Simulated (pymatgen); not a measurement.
# MgV₂O₆: X-ray and neutron lines compared

MgV₂O₆, monoclinic, space group C2/m (No. 12), a = 9.279 Å, b = 3.502 Å, c = 6.731 Å and β = 111.8°. The two patterns below are simulations from the same structure, for Fe Kα radiation (1.9373 Å) and neutrons of 1.494 Å (without magnetic scattering). The axis Q = 4π sin θ/λ doesn’t depend on the wavelength, so lines of the same planes stand at the same place.

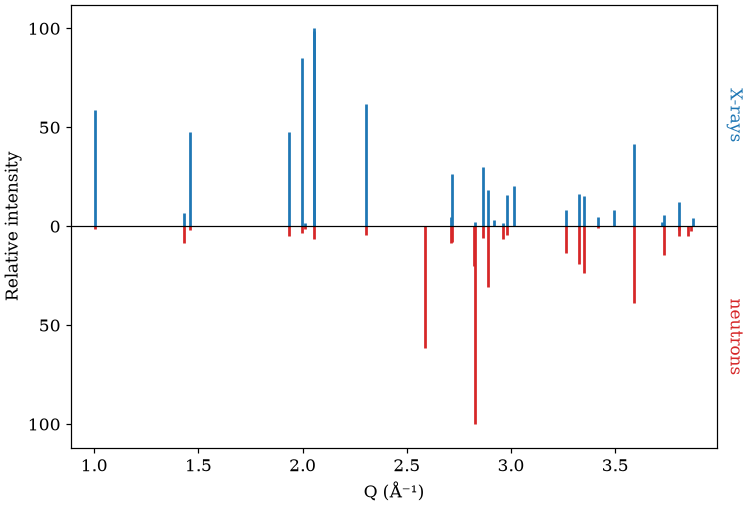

In the range that both cover, (201) (d = 3.057 Å) is the strongest line with X-rays and (310) (d = 2.221 Å) with neutrons. (310) goes from 2 % with X-rays to 100 % with neutrons. (201) goes from 100 % with X-rays to 6 % with neutrons. X-rays scatter from electrons, so V with 23 of them outweighs O with 8, and the atoms' scattering falls off towards high Q. Neutrons scatter from nuclei, without such a fall-off, and with scattering lengths that have nothing to do with the number of electrons: −0.4 fm for V, 5.4 fm for Mg and 5.8 fm for O. The negative sign of V means a phase opposite to that of the other nuclei. Both patterns are scaled to their strongest line in the range shown; lines under about 1 % are missing.

What the underlying runs cost (pymatgen, MgV2O6), all on 1 thread of Arm Neoverse V2, shared host:

| run | wall time |
| --- | --- |
| X-ray powder pattern | 1.2 s |
| neutron powder pattern | 1.4 s |
